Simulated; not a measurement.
# C3H11AlOSi: a spread of methods and bases

Aim: run C3H11AlOSi under a spread of inputs, and see what each costs and gives.

Program: an electronic-structure code, Gaussian basis. Level of theory: the settings change from run to run. These are calculated values, not measurements.

1 further run of the same task is left out (it didn't finish). Runs told in other sessions of the task aren't counted.

### 1 The geometry

An earlier PBE0-D4 in a triple-zeta def2 set relaxation fixed the geometry.

SMILES `C[Si](C)(C)[O][AlH2]`, 17 atoms, charge 0, spin multiplicity 1.

Atoms are counted from 1 here; the program's logs count them from 0.

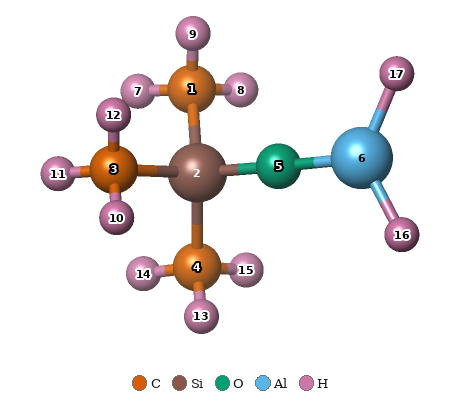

The structure; carbon orange, silicon brown, oxygen teal, aluminium blue, hydrogen pink; atoms are numbered from 1 in the order of the file.

### 2 CAM-B3LYP/pcseg-2

This run has multiplicity 3, restricted open-shell orbitals, atoms shaken by 0.15 Å.

Contents of in.yaml:

```yaml
crystal:
  periodic: [false, false, false]
  atoms:
    - {symbol: C, position_ang: [-0.204599, -1.654110, 0.976039]}
    - {symbol: Si, position_ang: [0.341639, -0.203128, -0.237064]}
    - {symbol: C, position_ang: [2.006922, 0.231530, -0.434731]}
    - {symbol: C, position_ang: [-1.077701, -0.381337, -1.810813]}
    - {symbol: O, position_ang: [-0.644265, 1.074228, 0.536954]}
    - {symbol: Al, position_ang: [-1.265341, 2.448069, 1.467994]}
    - {symbol: H, position_ang: [0.709202, -2.458349, 0.537600]}
    - {symbol: H, position_ang: [-1.168109, -1.896437, 1.034728]}
    - {symbol: H, position_ang: [0.378830, -1.323697, 2.102577]}
    - {symbol: H, position_ang: [1.916869, 1.152254, -1.134510]}
    - {symbol: H, position_ang: [2.267690, -0.562153, -0.846929]}
    - {symbol: H, position_ang: [2.636807, 0.611706, 0.180194]}
    - {symbol: H, position_ang: [-0.811037, -0.186701, -2.352201]}
    - {symbol: H, position_ang: [-0.490592, -1.545228, -2.135690]}
    - {symbol: H, position_ang: [-1.850344, -0.988249, -1.486471]}
    - {symbol: H, position_ang: [-1.866201, 3.389451, 0.446385]}
    - {symbol: H, position_ang: [-0.943814, 2.786131, 2.650685]}
basis:
  gaussian: {orbitals: pcseg-2}
magnetization: {spin_polarized: false, initial_magnetization: 2}
hamiltonian: {xc: {name: CAM-B3LYP}}
```

Run with:

```sh
$ dft run in.yaml --threads 4 --pin off --events-out ev --progress --plain --max-ram 11315MiB
```

Output:

```text
Functional definition: CAM-B3LYP
  name "CAM-B3LYP"
  cite "Yanai, Tew & Handy, Chem. Phys. Lett. 393, 51 (2004) doi:10.1016/j.cplett.2004.06.011"
  cite "Iikura, Tsuneda, Yanai & Hirao, J. Chem. Phys. 115, 3540 (2001) doi:10.1063/1.1383587"
  cite "Becke, Phys. Rev. A 38, 3098 (1988) doi:10.1103/PhysRevA.38.3098"
  cite "Lee, Yang & Parr, Phys. Rev. B 37, 785 (1988) doi:10.1103/PhysRevB.37.785"
  cite "Vosko, Wilk & Nusair, Can. J. Phys. 58, 1200 (1980) doi:10.1139/p80-159"
  parameter alpha = 0.19
  parameter beta = 0.46
  parameter omega = 0.33/bohr
  parameter ac = 0.81
  # Exact exchange under (alpha + beta erf(omega r))/r, Becke's under what is left of 1/r.
  exchange = (1 - alpha - beta)*b88_x + beta*b88_x_sr(omega) + alpha*exact_x + beta*exact_x_lr(omega)
  correlation = (1 - ac)*vwn5_c + ac*lyp_c
1752 factors; their error is unknown
481 factors; integrals over basis functions are off by at most 3.9e-5 eV
mean field evaluation 1: about -19762.7893 eV, gradient 1.1e2 eV
mean field evaluation 2: about -19643.5040 eV, gradient 1.9e2 eV
mean field evaluation 4: about -19788.0510 eV, gradient 3.5e1 eV
mean field evaluation 8: about -19794.1710 eV, gradient 2.7e0 eV
mean field evaluation 16: about -19794.2518 eV, gradient 3.3e-2 eV
mean field evaluation 32: about -19794.2796 eV, gradient 9.6e-5 eV
mean field evaluation 64: about -19759.3855 eV, gradient 6.9e1 eV
mean field evaluation 96: about -19794.2254 eV, gradient 1.4e0 eV
mean field -19794.27955857 eV, -727.4263567328 hartree, gradient 2.7e-5 eV, S^2 2.000000; 6 other end points of the search recorded, 0 dependent functions left out
reference -19794.27974515 eV, -727.4263635897 hartree; 33, 31 occupied and 309, 311 virtual orbitals, 1752 factors
Total energy: -19794.27974515 eV, -727.4263635897 hartree
```

Run time: 58 s. Hardware: 4 threads of Arm Neoverse V2, shared host; peak memory 2.1 GiB.

### 3 RPA/cc-pVTZ-DK

Options: unrestricted orbitals, coordinates scaled by 1.05, correlated electrons set to all.

Contents of in.yaml:

```yaml
crystal:
  periodic: [false, false, false]
  atoms:
    - {symbol: C, position_ang: [-0.013888, -1.747449, 1.110547]}
    - {symbol: Si, position_ang: [0.122812, -0.230451, -0.125609]}
    - {symbol: C, position_ang: [2.006980, 0.186805, -0.478222]}
    - {symbol: C, position_ang: [-0.803989, -0.644811, -1.803976]}
    - {symbol: O, position_ang: [-0.614884, 1.145236, 0.593291]}
    - {symbol: Al, position_ang: [-1.372240, 2.536094, 1.357830]}
    - {symbol: H, position_ang: [0.475087, -2.687873, 0.668706]}
    - {symbol: H, position_ang: [-1.111266, -1.997220, 1.337212]}
    - {symbol: H, position_ang: [0.506961, -1.514558, 2.106593]}
    - {symbol: H, position_ang: [2.104040, 1.082648, -1.189473]}
    - {symbol: H, position_ang: [2.544877, -0.704905, -0.962036]}
    - {symbol: H, position_ang: [2.560601, 0.444470, 0.493883]}
    - {symbol: H, position_ang: [-0.750295, 0.240526, -2.532592]}
    - {symbol: H, position_ang: [-0.335999, -1.556564, -2.322043]}
    - {symbol: H, position_ang: [-1.911985, -0.879455, -1.616161]}
    - {symbol: H, position_ang: [-2.052598, 3.700103, 0.388052]}
    - {symbol: H, position_ang: [-1.374265, 2.626881, 3.016311]}
basis:
  gaussian: {orbitals: cc-pVTZ-DK}
magnetization: {spin_polarized: true, initial_magnetization: 0}
hamiltonian: {xc: {name: r2SCAN}}
correlation: {method: rpa, electrons: all}
```

The command is unchanged.

Output:

```text
Functional definition: r2SCAN
  name "r2SCAN"
  cite "Furness, Kaplan, Ning, Perdew & Sun, J. Phys. Chem. Lett. 11, 8208 (2020) doi:10.1021/acs.jpclett.0c02405"
  cite "Furness, Kaplan, Ning, Perdew & Sun, J. Phys. Chem. Lett. 11, 9248 (2020) doi:10.1021/acs.jpclett.0c03077"
  parent r2scan
  parameter k0 = 0.174
  parameter k1 = 0.065
  parameter a1 = 4.9479
  exchange = r2scan_x(k0 = k0, k1 = k1, a1 = a1)
  correlation = r2scan_c
1958 factors; integrals over basis functions are off by at most 1.6e-3 eV
mean field evaluation 1: about -19823.5505 eV, gradient 7.0e1 eV
mean field evaluation 2: about -19823.5393 eV, gradient 7.0e1 eV
mean field evaluation 4: about -19837.7126 eV, gradient 3.9e1 eV
mean field evaluation 8: about -19844.0356 eV, gradient 1.4e-1 eV
mean field evaluation 16: about -19844.0338 eV, gradient 5.6e-5 eV
mean field evaluation 32: about -19821.7578 eV, gradient 6.2e1 eV
mean field -19844.03380870 eV, -729.2547917004 hartree, gradient 4.2e-6 eV, S^2 0.000000; 0 other end points of the search recorded, 0 dependent functions left out
reference -19782.95904809 eV, -727.0103356460 hartree; 32, 32 occupied and 310, 310 virtual orbitals, 1958 factors
Total energy: -19834.32669689 eV, -728.8980619212 hartree
Relativity: scalar
```

Wall time 41 s (4 threads of Arm Neoverse V2, shared host); peak memory 1.5 GiB.

⟨S²⟩ 0.000.

### 4 B2GP-PLYP/x2c-TZVPPall

Set apart from the defaults: unrestricted orbitals, density fitting with def2-universal-jkfit.

Contents of in.yaml:

```yaml
crystal:
  periodic: [false, false, false]
  atoms:
    - {symbol: C, position_ang: [-0.013226, -1.664237, 1.057664]}
    - {symbol: Si, position_ang: [0.116964, -0.219477, -0.119628]}
    - {symbol: C, position_ang: [1.911409, 0.177910, -0.455450]}
    - {symbol: C, position_ang: [-0.765704, -0.614105, -1.718073]}
    - {symbol: O, position_ang: [-0.585603, 1.090701, 0.565039]}
    - {symbol: Al, position_ang: [-1.306895, 2.415328, 1.293171]}
    - {symbol: H, position_ang: [0.452464, -2.559879, 0.636863]}
    - {symbol: H, position_ang: [-1.058349, -1.902114, 1.273535]}
    - {symbol: H, position_ang: [0.482820, -1.442436, 2.006279]}
    - {symbol: H, position_ang: [2.003847, 1.031093, -1.132831]}
    - {symbol: H, position_ang: [2.423692, -0.671338, -0.916224]}
    - {symbol: H, position_ang: [2.438667, 0.423305, 0.470365]}
    - {symbol: H, position_ang: [-0.714567, 0.229072, -2.411993]}
    - {symbol: H, position_ang: [-0.319999, -1.482442, -2.211469]}
    - {symbol: H, position_ang: [-1.820938, -0.837577, -1.539201]}
    - {symbol: H, position_ang: [-1.954855, 3.523908, 0.369573]}
    - {symbol: H, position_ang: [-1.308824, 2.501791, 2.872678]}
basis:
  gaussian: {orbitals: x2c-TZVPPall, fitting: {mean_field: def2-universal-jkfit}}
magnetization: {spin_polarized: true, initial_magnetization: 0}
hamiltonian: {xc: {name: B2GP-PLYP}}
```

Same command.

Output:

```text
Functional definition: B2GP-PLYP
  name "B2GP-PLYP"
  cite "Karton, Tarnopolsky, Lamère, Schatz & Martin, J. Phys. Chem. A 112, 12868 (2008) doi:10.1021/jp801805p"
  cite "Becke, Phys. Rev. A 38, 3098 (1988) doi:10.1103/PhysRevA.38.3098"
  cite "Lee, Yang & Parr, Phys. Rev. B 37, 785 (1988) doi:10.1103/PhysRevB.37.785"
  parameter a = 0.65
  parameter c = 0.36
  exchange = (1 - a)*b88_x + a*exact_x
  correlation = (1 - c)*lyp_c + c*(mp2_os + mp2_ss)
756 factors; integrals over basis functions are off by at most 1.2e0 eV
mean field evaluation 1: about -19814.8334 eV, gradient 4.9e1 eV
mean field evaluation 2: about -19814.8328 eV, gradient 4.9e1 eV
mean field evaluation 4: about -19824.2669 eV, gradient 7.4e0 eV
mean field evaluation 8: about -19824.4586 eV, gradient 2.2e-1 eV
mean field evaluation 16: about -19824.4589 eV, gradient 6.0e-6 eV
mean field -19824.45894342 eV, -728.5354286699 hartree, gradient 6.0e-6 eV, S^2 0.000000; 0 other end points of the search recorded, 0 dependent functions left out
14 core orbitals not correlated: weight in the atoms' cores, before any rotation towards them, 1.000 or more for the frozen orbitals, at most 0.000 for the correlated occupied ones
reference -19824.45912408 eV, -728.5354353088 hartree; 18, 18 occupied and 330, 330 virtual orbitals, 756 factors
second order -30.33301496 eV of doubles, -0.00000000 eV of singles
Total energy: -19835.37900946 eV, -728.9367336950 hartree
Relativity: scalar
```

Wall time 14 s (4 threads of Arm Neoverse V2, shared host); peak memory 0.92 GiB.

⟨S²⟩ 0.000.

### 5 rPW86-PBE/aug-pcseg-2

This run has D3(BJ) with three-body dispersion.

in.yaml, as its differences from that of step 4:

```diff
@@ -21,4 +21,4 @@
 basis:
-  gaussian: {orbitals: x2c-TZVPPall, fitting: {mean_field: def2-universal-jkfit}}
-magnetization: {spin_polarized: true, initial_magnetization: 0}
-hamiltonian: {xc: {name: B2GP-PLYP}}
+  gaussian: {orbitals: aug-pcseg-2}
+hamiltonian: {xc: {name: rPW86-PBE}, dispersion: d3bjatm}
+output: {forces: true}
```

Launched as before.

Output:

```text
Functional definition: rPW86-PBE
  name "rPW86-PBE"
  cite "Murray, Lee & Langreth, J. Chem. Theory Comput. 5, 2754 (2009) doi:10.1021/ct900365q"
  cite "Perdew, Burke & Ernzerhof, Phys. Rev. Lett. 77, 3865 (1996) doi:10.1103/PhysRevLett.77.3865"
  parent pbe
  exchange = rpw86_x
  correlation = pbe_c
2128 factors; their error is unknown
mean field evaluation 1: about -19811.8474 eV, gradient 1.3e2 eV
mean field evaluation 2: about -19650.3863 eV, gradient 2.4e2 eV
mean field evaluation 4: about -19845.3035 eV, gradient 1.6e1 eV
mean field evaluation 8: about -19846.1210 eV, gradient 3.9e-1 eV
mean field evaluation 16: about -19846.0521 eV, gradient 7.9e-3 eV
mean field -19846.05205841 eV, -729.3289610093 hartree, gradient 2.3e-5 eV, S^2 0.000000; 0 other end points of the search recorded, 0 dependent functions left out
the calculation of the forces begins
reference -19846.05227260 eV, -729.3289688805 hartree; 32, 32 occupied and 505, 505 virtual orbitals, 2128 factors
Total energy: -19846.44366744 eV, -729.3433523759 hartree
Atom 0 at    -0.013226    -1.664237     1.057664 Å, force    -0.009488    -0.131364     0.103721 eV/Å
Atom 1 at     0.116964    -0.219477    -0.119628 Å, force     0.175619    -0.337724    -0.175027 eV/Å
Atom 2 at     1.911409     0.177910    -0.455450 Å, force     0.161344     0.036310    -0.030142 eV/Å
Atom 3 at    -0.765704    -0.614105    -1.718073 Å, force    -0.076798    -0.037349    -0.144164 eV/Å
Atom 4 at    -0.585603     1.090701     0.565039 Å, force    -0.082712     0.169526     0.076514 eV/Å
Atom 5 at    -1.306895     2.415328     1.293171 Å, force    -0.222241     0.406409     0.223261 eV/Å
Atom 6 at     0.452464    -2.559879     0.636863 Å, force     0.035094    -0.084015    -0.021859 eV/Å
Atom 7 at    -1.058349    -1.902114     1.273535 Å, force    -0.083493    -0.031998     0.028301 eV/Å
Atom 8 at     0.482820    -1.442436     2.006279 Å, force     0.037600     0.003269     0.085225 eV/Å
Atom 9 at     2.003847     1.031093    -1.132831 Å, force     0.024321     0.071030    -0.055511 eV/Å
Atom 10 at     2.423692    -0.671338    -0.916224 Å, force     0.055074    -0.063280    -0.038940 eV/Å
Atom 11 at     2.438667     0.423305     0.470365 Å, force     0.058077     0.023834     0.069215 eV/Å
Atom 12 at    -0.714567     0.229072    -2.411993 Å, force    -0.004331     0.061802    -0.069636 eV/Å
Atom 13 at    -0.319999    -1.482442    -2.211469 Å, force     0.026439    -0.071885    -0.053604 eV/Å
Atom 14 at    -1.820938    -0.837577    -1.539201 Å, force    -0.091474    -0.020945    -0.000938 eV/Å
Atom 15 at    -1.954855     3.523908     0.369573 Å, force    -0.004227     0.007589    -0.009188 eV/Å
Atom 16 at    -1.308824     2.501791     2.872678 Å, force     0.001197    -0.001210     0.012772 eV/Å
Dipole moment:     0.051197    -0.091612    -0.047216 e Å
```

Run time: 35 s. Hardware: 4 threads of Arm Neoverse V2, shared host; peak memory 1.2 GiB.

Largest force 0.514 eV/Å, dipole 0.55 D.

### 6 PBEsol/cc-pVDZ

Options: atoms shaken by 0.15 Å, high accuracy.

Contents of in.yaml:

```yaml
crystal:
  periodic: [false, false, false]
  atoms:
    - {symbol: C, position_ang: [0.118472, -1.643768, 0.916248]}
    - {symbol: Si, position_ang: [0.131881, -0.201119, -0.241468]}
    - {symbol: C, position_ang: [1.944749, 0.077827, -0.361422]}
    - {symbol: C, position_ang: [-0.742594, -0.463827, -1.580581]}
    - {symbol: O, position_ang: [-0.786516, 1.053046, 0.702045]}
    - {symbol: Al, position_ang: [-1.226704, 2.400405, 1.330621]}
    - {symbol: H, position_ang: [0.618564, -2.573912, 0.774118]}
    - {symbol: H, position_ang: [-0.965976, -1.790026, 1.394355]}
    - {symbol: H, position_ang: [0.376717, -1.514133, 2.282919]}
    - {symbol: H, position_ang: [1.871654, 1.165652, -1.010418]}
    - {symbol: H, position_ang: [2.279030, -0.543350, -0.850536]}
    - {symbol: H, position_ang: [2.434837, 0.333190, 0.476957]}
    - {symbol: H, position_ang: [-0.559006, 0.290186, -2.497117]}
    - {symbol: H, position_ang: [-0.026527, -1.412726, -2.180994]}
    - {symbol: H, position_ang: [-1.895224, -0.628713, -1.244996]}
    - {symbol: H, position_ang: [-2.022872, 3.615353, 0.412556]}
    - {symbol: H, position_ang: [-1.297762, 2.706276, 2.837031]}
basis:
  gaussian: {orbitals: cc-pVDZ}
hamiltonian: {xc: {name: PBEsol}}
accuracy: high
output: {forces: true}
```

The command is unchanged.

Output:

```text
Functional definition: PBEsol
  name "PBEsol"
  cite "Perdew et al., Phys. Rev. Lett. 100, 136406 (2008) doi:10.1103/PhysRevLett.100.136406"
  cite "Perdew, Burke & Ernzerhof, Phys. Rev. Lett. 77, 3865 (1996) doi:10.1103/PhysRevLett.77.3865"
  parent pbesol
  exchange = pbesol_x
  correlation = pbesol_c
3570 factors; integrals over basis functions are off by at most 9.4e-9 eV
mean field evaluation 1: about -19718.6612 eV, gradient 1.0e2 eV
mean field evaluation 2: about -19624.3401 eV, gradient 2.1e2 eV
mean field evaluation 4: about -19743.1336 eV, gradient 1.7e1 eV
mean field evaluation 8: about -19743.8440 eV, gradient 8.7e-1 eV
mean field evaluation 16: about -19743.8348 eV, gradient 1.8e-4 eV
mean field -19743.83481859 eV, -725.5725467313 hartree, gradient 5.6e-8 eV, S^2 0.000000; 0 other end points of the search recorded, 0 dependent functions left out
the calculation of the forces begins
reference -19743.83482388 eV, -725.5725469255 hartree; 32, 32 occupied and 115, 115 virtual orbitals, 3570 factors
Total energy: -19743.83482388 eV, -725.5725469255 hartree
Atom 0 at     0.118472    -1.643768     0.916248 Å, force    -2.828264     0.579571     6.379348 eV/Å
Atom 1 at     0.131881    -0.201119    -0.241468 Å, force     2.989834     2.244972     8.904535 eV/Å
Atom 2 at     1.944749     0.077827    -0.361422 Å, force    -9.162810    15.242416     3.858924 eV/Å
Atom 3 at    -0.742594    -0.463827    -1.580581 Å, force    -2.977753    -2.281674    -9.195011 eV/Å
Atom 4 at    -0.786516     1.053046     0.702045 Å, force     3.407698    -6.807726    -3.776786 eV/Å
Atom 5 at    -1.226704     2.400405     1.330621 Å, force    -2.896008     6.410835     1.341615 eV/Å
Atom 6 at     0.618564    -2.573912     0.774118 Å, force     0.455854    -1.446654    -0.673794 eV/Å
Atom 7 at    -0.965976    -1.790026     1.394355 Å, force     1.141186    -0.453213    -1.702767 eV/Å
Atom 8 at     0.376717    -1.514133     2.282919 Å, force     0.287217     0.510733    -3.809409 eV/Å
Atom 9 at     1.871654     1.165652    -1.010418 Å, force     0.819255    -2.534815     1.165438 eV/Å
Atom 10 at     2.279030    -0.543350    -0.850536 Å, force     7.178576   -12.370777    -9.963821 eV/Å
Atom 11 at     2.434837     0.333190     0.476957 Å, force     1.976679     0.817929     3.834643 eV/Å
Atom 12 at    -0.559006     0.290186    -2.497117 Å, force    -0.913217    -0.928039     1.931838 eV/Å
Atom 13 at    -0.026527    -1.412726    -2.180994 Å, force    -2.587880     1.803804     1.754871 eV/Å
Atom 14 at    -1.895224    -0.628713    -1.244996 Å, force     2.312906    -0.107005    -1.389791 eV/Å
Atom 15 at    -2.022872     3.615353     0.412556 Å, force     0.576033    -0.680659     0.272269 eV/Å
Atom 16 at    -1.297762     2.706276     2.837031 Å, force     0.220693     0.000303     1.067898 eV/Å
Dipole moment:     0.312379    -0.432274    -0.422390 e Å
```

Wall time 10 s (4 threads of Arm Neoverse V2, shared host); peak memory 0.66 GiB.

Largest force 18.198 eV/Å, dipole 3.27 D.

### 7 r2SCAN0/6-31G*

Options: atoms shaken by 0.08 Å.

Contents of in.yaml:

```yaml
crystal:
  periodic: [false, false, false]
  atoms:
    - {symbol: C, position_ang: [0.010261, -1.782247, 1.147938]}
    - {symbol: Si, position_ang: [-0.040488, -0.279418, 0.030944]}
    - {symbol: C, position_ang: [1.962240, 0.112400, -0.517860]}
    - {symbol: C, position_ang: [-0.809934, -0.713367, -1.668964]}
    - {symbol: O, position_ang: [-0.669746, 1.105877, 0.626980]}
    - {symbol: Al, position_ang: [-1.306259, 2.305995, 1.334790]}
    - {symbol: H, position_ang: [0.498167, -2.422471, 0.729946]}
    - {symbol: H, position_ang: [-1.120829, -2.060594, 1.325982]}
    - {symbol: H, position_ang: [0.527143, -1.383878, 1.970394]}
    - {symbol: H, position_ang: [2.101455, 0.809463, -1.179568]}
    - {symbol: H, position_ang: [2.435005, -0.673855, -0.920181]}
    - {symbol: H, position_ang: [2.414137, 0.359474, 0.485671]}
    - {symbol: H, position_ang: [-0.746009, 0.228993, -2.475145]}
    - {symbol: H, position_ang: [-0.308205, -1.420530, -2.176912]}
    - {symbol: H, position_ang: [-1.800473, -0.943965, -1.680489]}
    - {symbol: H, position_ang: [-1.905995, 3.581471, 0.186758]}
    - {symbol: H, position_ang: [-1.354856, 2.501785, 2.757988]}
basis:
  gaussian: {orbitals: "6-31G*"}
hamiltonian: {xc: {name: r2SCAN0}}
```

Same command.

Output:

```text
Functional definition: r2SCAN0
  name "r2SCAN0"
  cite "Bursch, Neugebauer, Ehlert & Grimme, J. Chem. Phys. 156, 134105 (2022) doi:10.1063/5.0086040"
  cite "Furness, Kaplan, Ning, Perdew & Sun, J. Phys. Chem. Lett. 11, 8208 (2020) doi:10.1021/acs.jpclett.0c02405"
  cite "Furness, Kaplan, Ning, Perdew & Sun, J. Phys. Chem. Lett. 11, 9248 (2020) doi:10.1021/acs.jpclett.0c03077"
  parent r2scan
  parameter a = 0.25
  parameter k0 = 0.174
  parameter k1 = 0.065
  parameter a1 = 4.9479
  exchange = (1 - a)*r2scan_x(k0 = k0, k1 = k1, a1 = a1) + a*exact_x
  correlation = r2scan_c
1234 factors; integrals over basis functions are off by at most 7.1e-4 eV
mean field evaluation 1: about -19792.4094 eV, gradient 7.9e1 eV
mean field evaluation 2: about -19787.5446 eV, gradient 9.2e1 eV
mean field evaluation 4: about -19804.9837 eV, gradient 2.6e0 eV
mean field evaluation 8: about -19805.3641 eV, gradient 1.7e-1 eV
mean field evaluation 16: about -19805.3642 eV, gradient 6.4e-5 eV
mean field -19805.36420988 eV, -727.8337101550 hartree, gradient 1.0e-5 eV, S^2 0.000000; 0 other end points of the search recorded, 0 dependent functions left out
reference -19805.36422140 eV, -727.8337105786 hartree; 32, 32 occupied and 88, 88 virtual orbitals, 1234 factors
Total energy: -19805.36422140 eV, -727.8337105786 hartree
```

It took 3.8 s on 4 threads of Arm Neoverse V2, shared host; peak memory 0.32 GiB.

(Part 1 of 2 ends here.)
